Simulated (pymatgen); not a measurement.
# Ba₂Zn₃As₂O₂: X-ray and neutron lines compared

Ba₂Zn₃As₂O₂ in the tetragonal space group I4/mmm; a = 4.224 Å and c = 20.143 Å (computed by DFT). Both patterns were computed from this one structure by kinematic theory, for Cu Kα₁ radiation (1.5406 Å) and neutrons of 1.909 Å (nuclear scattering alone). The axis Q = 4π sin θ/λ doesn’t depend on the wavelength, so lines of the same planes stand at the same place.

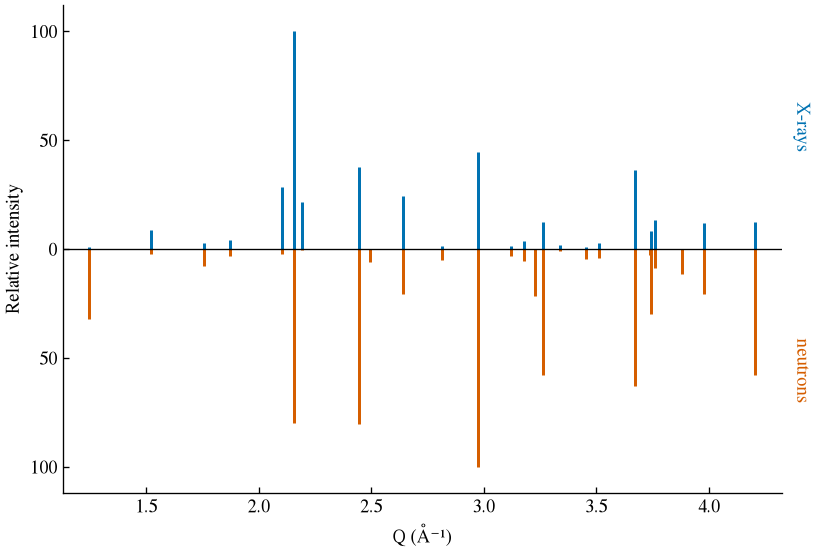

In the range that both cover, (105) (d = 2.915 Å) is the strongest line with X-rays and (200) (d = 2.112 Å) with neutrons. (200) goes from 45 % with X-rays to 100 % with neutrons. (110) goes from 29 % with X-rays to 3 % with neutrons. X-rays scatter from electrons, so Ba with 56 of them outweighs O with 8, and the atoms' scattering falls off towards high Q. Neutrons scatter from nuclei, without such a fall-off, and with scattering lengths that have nothing to do with the number of electrons: 5.1 fm for Ba, 6.6 fm for As, 5.7 fm for Zn and 5.8 fm for O. The X-ray pattern was computed with B factors of 0.9 to 1.6 Å², the neutron pattern with the atoms at rest. Both patterns are scaled to their strongest line in the range shown; lines under about 0.5 % are missing. Whether Ba₂Zn₃As₂O₂ takes this structure at room conditions isn't tested here.

Wall times of the underlying runs (pymatgen, Ba2Zn3As2O2), all on 1 thread of Arm Neoverse V1, shared host:

| run | wall time |
| --- | --- |
| X-ray powder pattern | 1.5 s |
| neutron powder pattern | 1.5 s |
